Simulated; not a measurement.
# Atoms in V₂O₃

Karelianite (V₂O₃), trigonal, space group R3̄c (No. 167), with a = 4.821 Å and c = 14.028 Å. This is the relaxed structure, by PBEsol.

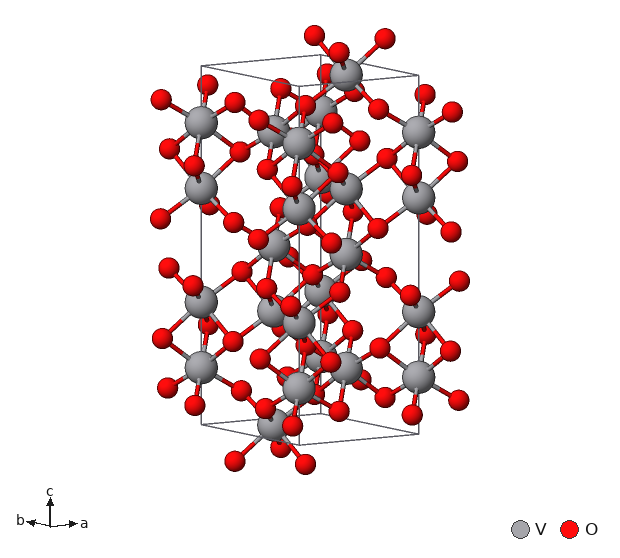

The frame is the conventional cell. Atoms beyond the cell are drawn where they complete the neighbours of those inside.

## Read from the plot

1. How many O atoms surround each V, and how are they arranged?
2. And seen from O: to which atoms is it bound?
3. Which formula do these two numbers give?

## Answers

1. Six O, at the corners of an octahedron, 1.94–2.02 Å away.
2. To four V.
3. Each V has 6 bonds to O and each O has 4 to V, so there are 6/4 O for each V: V₂O₃.

The run (cell relaxation, PBEsol, spin-polarised, V2O3, 10 atoms, k-mesh 6×6×6, cutoff 1142.9 eV) took 3 min on 8 threads of Arm Neoverse V2, shared host.
